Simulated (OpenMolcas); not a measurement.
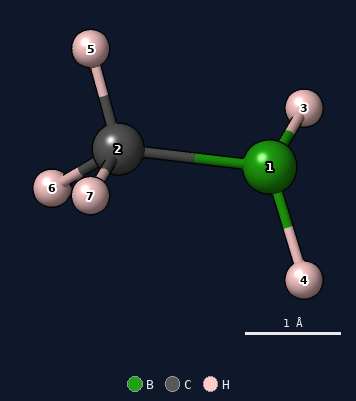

Figure 1. The input geometry (ball-and-stick view, seen at a tilt; atoms are numbered from 1 in the order of the input). Bond lengths as drawn: B–C 1.64 Å, B–H 1.24 to 1.25 Å and C–H 1.10 to 1.11 Å.

## CH5B (charge −1): property calculation (part 1 of 2)

- system: CH5B, charge −1, multiplicity 2, SMILES [BH2-]C
- method: APF/ANO-L-MB, UKS, PCM solvent methylenechloride (OpenMolcas 26.06)

The geometry comes from this level: GFN2-xTB.

Input:
```
&gateway
coord
7
angstrom
B       -0.367620      -0.876680       0.296410
C        0.129860       0.657930      -0.010930
H        0.566410      -1.652080       0.572900
H       -1.111250      -1.340120      -0.587590
H        0.713810       1.090030       0.817870
H        0.779370       0.770230      -0.909000
H       -0.710590       1.350700      -0.179660
basis=ANO-L-MB
group=NoSym
ricd
acd
rf-input
PCM-Model
Solvent=methylenechloride
End of RF-Input
&seward
gridinput
Grid=Fine
End of Grid
&scf
uhf
charge=-1
spin=2
ksdft=HYB_GGA_XC_APF
prorbitals=1 2
&loprop
nofield
```

Run on 1 thread of Intel Xeon (Granite Rapids), 16 GiB of memory available, shared host.

Launched with:
```bash
export MOLCAS_MEM=1860
pymolcas job.input > job.log
```

What the program printed:
```
--- Start Module: gateway ---

                                              &GATEWAY

                       available to each process: 1.9 GB of memory, 1 thread

++    Symmetry information:
      ---------------------

                    Character Table for C1

                             E
                    a        1  x, y, xy, Rz, z, xz, Ry, yz, Rx, I
--

++    Basis set information:
      ----------------------

      Basis set label: B.ANO-L...2S1P.

      Electronic valence basis set:
      ------------------
      Associated Effective Charge   5.000000 au
      Associated Actual Charge      5.000000 au
      Nuclear Model: Point charge

      Shell  nPrim  nBasis  Cartesian Spherical Contaminant
         s      14       2        X
         p       9       1        X

      Basis set label: C.ANO-L...2S1P.

      Electronic valence basis set:
      ------------------
      Associated Effective Charge   6.000000 au
      Associated Actual Charge      6.000000 au
      Nuclear Model: Point charge

      Shell  nPrim  nBasis  Cartesian Spherical Contaminant
         s      14       2        X
         p       9       1        X

      Basis set label: H.ANO-L...1S.

      Electronic valence basis set:
      ------------------
      Associated Effective Charge   1.000000 au
      Associated Actual Charge      1.000000 au
      Nuclear Model: Point charge

      Shell  nPrim  nBasis  Cartesian Spherical Contaminant
         s       8       1        X
--

++    Molecular structure info:
      -------------------------

                    ************************************************
                    **** Cartesian Coordinates / bohr, angstrom ****
                    ************************************************

     Center  Label                x              y              z                     x              y              z
        1      B1              -0.694701      -1.656685       0.560134             -0.367620      -0.876680       0.296410
        2      C2               0.245400       1.243308      -0.020655              0.129860       0.657930      -0.010930
        3      H3               1.070360      -3.121979       1.082624              0.566410      -1.652080       0.572900
        4      H4              -2.099958      -2.532460      -1.110384             -1.111250      -1.340120      -0.587590
        5      H5               1.348905       2.059858       1.545550              0.713810       1.090030       0.817870
        6      H6               1.472796       1.455524      -1.717761              0.779370       0.770230      -0.909000
        7      H7              -1.342820       2.552453      -0.339508             -0.710590       1.350700      -0.179660

                    ***************************************
                    *    InterNuclear Distances / bohr    *
                    ***************************************

               1 B1            2 C2            3 H3            4 H4            5 H5            6 H6
    1 B1       0.000000
    2 C2       3.103395        0.000000
    3 H3       2.352769        4.577500        0.000000
    4 H4       2.352097        4.576531        3.899709        0.000000
    5 H5       4.354316        2.082661        5.209925        6.327561        0.000000
    6 H6       4.424103        2.105162        5.381230        5.388645        3.321110        0.000000
    7 H7       4.352730        2.082780        6.328118        5.198446        3.322873        3.321224

               7 H7
    7 H7       0.000000

                    *******************************************
                    *    InterNuclear Distances / angstrom    *
                    *******************************************

               1 B1            2 C2            3 H3            4 H4            5 H5            6 H6
    1 B1       0.000000
    2 C2       1.642246        0.000000
    3 H3       1.245032        2.422309        0.000000
    4 H4       1.244676        2.421796        2.063637        0.000000
    5 H5       2.304205        1.102097        2.756974        3.348401        0.000000
    6 H6       2.341135        1.114004        2.847625        2.851548        1.757456        0.000000
    7 H7       2.303366        1.102160        3.348696        2.750899        1.758389        1.757516

               7 H7
    7 H7       0.000000

                    **************************************
                    *    Valence Bond Angles / degree    *
                    **************************************
                          Atom centers                 Phi
                      3 H3       1 B1       4 H4       111.97
                      5 H5       2 C2       6 H6       104.94
                      5 H5       2 C2       7 H7       105.83
                      6 H6       2 C2       7 H7       104.94
--

            Nuclear Potential Energy             30.80988887 au

--- Stop Module: gateway /rc=_RC_ALL_IS_WELL_ ---

--- Start Module: seward ---

                                              &SEWARD

                       available to each process: 1.9 GB of memory, 1 thread

               SEWARD will generate:
                  Multipole Moment integrals up to order  2
                  Kinetic Energy integrals
                  Nuclear Attraction integrals (point charge)
                  One-Electron Hamiltonian integrals
                  Velocity integrals
                  Reaction Field integrals (PCM)
                  Orbital angular momentum around ( -0.1515  -0.1035   0.1916 )
                  Velocity quadrupole around ( -0.1515  -0.1035   0.1916 )
                  RI decomposed two-electron repulsion integrals stored Cholesky style
                   - aCD auxiliary basis
                   - CD Threshold:   1.00E-04

                   Integrals are discarded if absolute value <: 1.00E-14
                   Integral cutoff threshold is set to       <: 1.00E-16

            Nuclear Potential Energy             30.80988887 au

      Basis set specifications :
      Symmetry species         a
      Basis functions           15

--- Stop Module: seward /rc=_RC_ALL_IS_WELL_ ---

--- Start Module: scf ---

                                                &SCF

                       available to each process: 1.9 GB of memory, 1 thread

++    Input section:
      --------------

      Header of the integral files:

      Cartesian coordinates in angstrom:
      -----------------------------------------------------
      No.  Label        X            Y            Z
      -----------------------------------------------------
       1   B1        -0.36762000  -0.87668000   0.29641000
       2   C2         0.12986000   0.65793000  -0.01093000
       3   H3         0.56641000  -1.65208000   0.57290000
       4   H4        -1.11125000  -1.34012000  -0.58759000
       5   H5         0.71381000   1.09003000   0.81787000
       6   H6         0.77937000   0.77023000  -0.90900000
       7   H7        -0.71059000   1.35070000  -0.17966000
      -----------------------------------------------------
      Nuclear repulsion energy =   30.80988887
--

++    Orbital specifications:
      -----------------------

      Symmetry species               1
                                     a
      Frozen orbitals                0
      Start temperature = 0.500
      End temperature   = 0.010
      Temperature Factor= 0.460
      Deleted orbitals               0
      Total number of orbitals      15
      Number of basis functions     15
--

      Molecular charge                          -1.000

      Polarizable Continuum Model (PCM) activated
      Solvent: methylenechloride
      Version: Dielectric
      Average area for surface element on the cavity boundary: 0.4000 angstrom^2
      Minimum radius for added spheres: 0.2000 angstrom
      Calculation type: equilibrium

      Numerical integration parameters
      --------------------------------
      Radial quadrature type:                         MHL
      Size of radial grid:                            75
      Lebedev angular grid:                           29
      Angular grid pruned with the crowding factor:  3.00E+00
                                 and fading factor:  6.00E+00
      Screening threshold for integral computation:   1.00E-11
      Radial quadrature accuracy:                     1.00E-25
      Maximum batch size:                             128
      AO values are stored on disk
      The same grid will be used for all iterations.

      DFT functional specifications
      -----------------------------
      Using Libxc version: 6.2.2
      Please cite the following reference:
      S. Lehtola, C. Steigemann, M. J.T. Oliveira, and M. A.L. Marques.,  SoftwareX 7, 1–5 (2018) doi:10.1016/j.softx.2017.11.002

      * APF hybrid functional

++    Optimization specifications:
      ----------------------------

      SCF Algorithm: LK-RI/DF USCF
      LK screening threshold:                     4.50E-02
      Local-Exchange (LK) algorithm.
       - the density matrix is decomposed
      The actual AO density is used
      Number of density matrices in core                 5
      Maximum number of NDDO SCF iterations            400
      Maximum number of HF SCF iterations              400
      Threshold for SCF energy change             1.00E-09
      Threshold for density matrix                1.00E-04
      Threshold for Fock matrix                   1.50E-04
      Threshold for linear dependence             1.00E-09
      Threshold at which DIIS is turned on        1.50E-01
      Maximum depth in the DIIS procedure                5
      Maximum depth in the BFGS Hessian update          30
      Threshold at which QNR/C2DIIS is turned on  7.50E-02
      Threshold for Norm(delta) (QNR/C2DIIS)      1.00E-03
      All orbitals punched on: UHFORB
--

      Input vectors read from INPORB
      Orbital file label: *Guess orbitals

++ Convergence information
                               UHF [...]      iterations: Energy and convergence statistics

Iter     Tot. [...]      One-elec.       Two-elec.     Energy      Max Dij or  Max Fij      DNorm      TNorm      AccCon     Time
         Energy          Energy          Energy        Change      Delta Norm                                                in Sec.
   1   -62.770965063  -101.387275738    34.313132684   0.00E+00    1.05E-01*   9.36E-02*    8.73E+00   1.64E+01   None         0.
   2   -64.261259703  -102.718064683    34.153626989  -1.49E+00*   1.68E-02*   1.34E-02*    5.69E+00   1.64E+01   EDIIS        0.
   3   -65.471848455  -103.192175899    33.417149454  -1.21E+00*   2.93E-02*   1.11E-02*    5.03E+00   1.62E+01   EDIIS        0.
   4   -65.792992757  -103.641849495    33.545678748  -3.21E-01*   3.22E-02*   1.05E-02*    5.28E+00   1.62E+01   EDIIS        0.
   5   -65.843382130  -103.508005889    33.361445769  -5.04E-02*   1.66E-02*   6.23E-03*    5.34E+00   1.62E+01   EDIIS        0.
   6   -65.844480241  -103.643948340    33.496290109  -1.10E-03*   1.29E-02*   4.28E-03*    5.35E+00   1.62E+01   EDIIS        0.

       Fermi aufbau procedure completed!
      nOcc(alpha)=    9
      nOcc(beta) =    8

   7   -65.844548599  -103.543779760    33.396053171  -6.84E-05*   2.17E-03*   1.93E-03*    5.34E+00   1.62E+01   c2DIIS       0.
   8   -65.844625459  -103.587845674    33.440042224  -7.69E-05*   2.40E-03*   2.94E-04*    5.34E+00   1.62E+01   QNRc2DIIS    0.
   9   -65.844626802  -103.586484709    33.438679916  -1.34E-06*   1.78E-03*   1.19E-04     5.34E+00   1.62E+01   QNRc2DIIS    0.
  10   -65.844627024  -103.587970169    33.440165155  -2.22E-07*   3.73E-04    6.72E-05     5.34E+00   1.62E+01   QNRc2DIIS    0.
  11   -65.844627060  -103.587081660    33.439276609  -3.67E-08*   3.65E-05    4.28E-06     5.34E+00   1.62E+01   QNRc2DIIS    0.
  12   -65.844627060  -103.587111047    33.439305996  -2.15E-10    1.19E-05    1.26E-06     5.34E+00   1.62E+01   QNRc2DIIS    0.

       Convergence after  12 Iterations
--

 *****************************************************************************************************************************
 *                                             SCF/KS-DFT Program, Final results                                             *
 *                                                       Final Results                                                       *
 *****************************************************************************************************************************

::    Total KS-DFT energy                             -65.8446270605
      One-electron energy                            -103.5871110469
      Two-electron energy                              33.4393059957
      Nuclear repulsion energy                          4.3031779907
      Kinetic energy (interpolated)                    64.8360888384
      Virial theorem                                    1.0155551983
      Total spin, S(S+1)                                0.7519639483
      Total spin, S                                     0.5009814925
      Max non-diagonal density matrix element           0.0000039716
      Max non-diagonal Fock matrix element              0.0000004491

      All orbitals with orbital energies smaller than  E(LUMO)+0.5 are printed

++    Molecular orbitals:
      -------------------

      Title: UKS-DFT orbitals (alpha)

      Molecular orbitals for symmetry species 1: a

      Basis set list:
        1 B1     1s                  9 C2     2py
        2 B1     2s                 10 C2     2pz
        3 B1     2px                11 H3     1s
        4 B1     2py                12 H4     1s
        5 B1     2pz                13 H5     1s
        6 C2     1s                 14 H6     1s
        7 C2     2s                 15 H7     1s
        8 C2     2px

  Index Energy  Occupation Coefficients ...

    1  -10.2404    1.0000          6 C2     1s     ( 1.001),

    2   -6.7639    1.0000          1 B1     1s     ( 1.001),

    3   -0.6960    1.0000          7 C2     2s     ( 0.662),

    4   -0.4722    1.0000          2 B1     2s     (-0.537),     9 C2     2py    ( 0.303),

    5   -0.4000    1.0000          8 C2     2px    ( 0.489),    10 C2     2pz    ( 0.332),    13 H5     1s     ( 0.357),    15 H7     1s     (-0.363),

    6   -0.3956    1.0000          8 C2     2px    (-0.318),    10 C2     2pz    ( 0.506),    14 H6     1s     (-0.445),

    7   -0.3080    1.0000          4 B1     2py    (-0.494),     9 C2     2py    ( 0.592),

    8   -0.2849    1.0000          3 B1     2px    ( 0.441),     5 B1     2pz    ( 0.305),    11 H3     1s     ( 0.427),    12 H4     1s     (-0.429),

    9   -0.1351    1.0000          3 B1     2px    (-0.537),     5 B1     2pz    ( 0.797),

   10    0.2699    0.0000          4 B1     2py    ( 1.066),     7 C2     2s     (-1.256),

   11    0.3591    0.0000          3 B1     2px    ( 0.679),     5 B1     2pz    ( 0.469),     8 C2     2px    ( 0.605),    10 C2     2pz    ( 0.408),
                                  11 H3     1s     (-0.715),    12 H4     1s     ( 0.707),    13 H5     1s     (-0.771),    15 H7     1s     ( 0.787),

   12    0.3878    0.0000          2 B1     2s     (-0.879),     8 C2     2px    (-0.595),    10 C2     2pz    ( 0.870),    14 H6     1s     ( 1.095),

   13    0.4245    0.0000          2 B1     2s     (-1.109),     9 C2     2py    (-0.898),    11 H3     1s     ( 0.588),    12 H4     1s     ( 0.572),
                                  13 H5     1s     ( 0.740),    15 H7     1s     ( 0.744),

   14    0.4560    0.0000          2 B1     2s     (-0.531),     4 B1     2py    ( 0.743),     7 C2     2s     ( 0.922),     9 C2     2py    ( 0.532),
                                  11 H3     1s     ( 0.700),    12 H4     1s     ( 0.623),    13 H5     1s     (-0.595),    14 H6     1s     (-0.846),
                                  15 H7     1s     (-0.520),

   15    0.4585    0.0000          3 B1     2px    (-0.886),     5 B1     2pz    (-0.635),     8 C2     2px    ( 0.811),    10 C2     2pz    ( 0.596),
                                  11 H3     1s     ( 0.666),    12 H4     1s     (-0.756),    13 H5     1s     (-0.639),    15 H7     1s     ( 0.694),

--

++    Static properties:
      ------------------

      LoProp Charges per center

                   B1       C2       H3       H4       H5       H6       H7
      Nuclear      5.0000   6.0000   1.0000   1.0000   1.0000   1.0000   1.0000
      Electronic  -5.6966  -6.6256  -1.0327  -1.0313  -0.8714  -0.8706  -0.8718

      Total       -0.6966  -0.6256  -0.0327  -0.0313   0.1286   0.1294   0.1282
--

      All orbitals with orbital energies smaller than  E(LUMO)+0.5 are printed

++    Molecular orbitals:
      -------------------

      Title: UKS-DFT orbitals (beta)

      Molecular orbitals for symmetry species 1: a

      Basis set list:
        1 B1     1s                  9 C2     2py
        2 B1     2s                 10 C2     2pz
        3 B1     2px                11 H3     1s
        4 B1     2py                12 H4     1s
        5 B1     2pz                13 H5     1s
        6 C2     1s                 14 H6     1s
        7 C2     2s                 15 H7     1s
        8 C2     2px

  Index Energy  Occupation Coefficients ...

    1  -10.2410    1.0000          6 C2     1s     ( 1.001),

    2   -6.7523    1.0000          1 B1     1s     ( 1.001),

    3   -0.6935    1.0000          7 C2     2s     ( 0.674),

    4   -0.4486    1.0000          2 B1     2s     (-0.467),     9 C2     2py    ( 0.336),    11 H3     1s     (-0.262),    12 H4     1s     (-0.262),
```

Cost: the OpenMolcas run behind this (7 atoms in its input) took 3.9 s (wall time) on one thread of Intel Xeon 6975P-C (Granite Rapids). The machine was shared, so the time is rough.
